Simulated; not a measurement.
# InTe: crystal structure

InTe, tetragonal, space group I4/mcm (No. 140), a = 8.296 Å and c = 7.081 Å. Cell and atoms were relaxed with PBEsol.

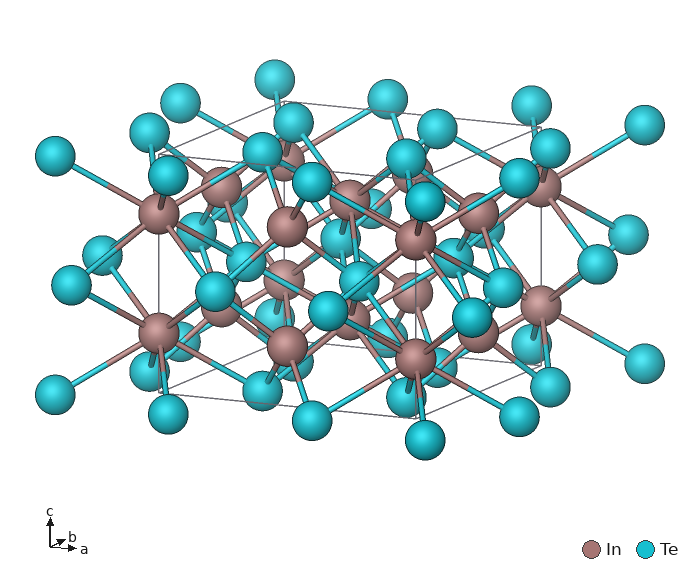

Thin lines mark the conventional cell. Atoms beyond the cell are drawn where they complete the neighbours of those inside.

Of the 8 In atoms in the cell, 4 have eight Te neighbours, 3.50 Å away. The other 4 have four Te neighbours, 2.83 Å away, at the corners of a tetrahedron. Each Te is bound to six In. Taken together, the bonds run through the whole crystal in three dimensions.

The conventional cell holds 8 formula units in 487.3 Å³, which makes a density of 6.61 g/cm³.

Measured cost: 7.4 s on 1 × NVIDIA GB200 (shared by up to 2 runs) with 16 threads of Arm Neoverse V2, shared host (cell relaxation, PBEsol, InTe, 8 atoms, k-mesh 8×8×8, cutoff 420 eV).
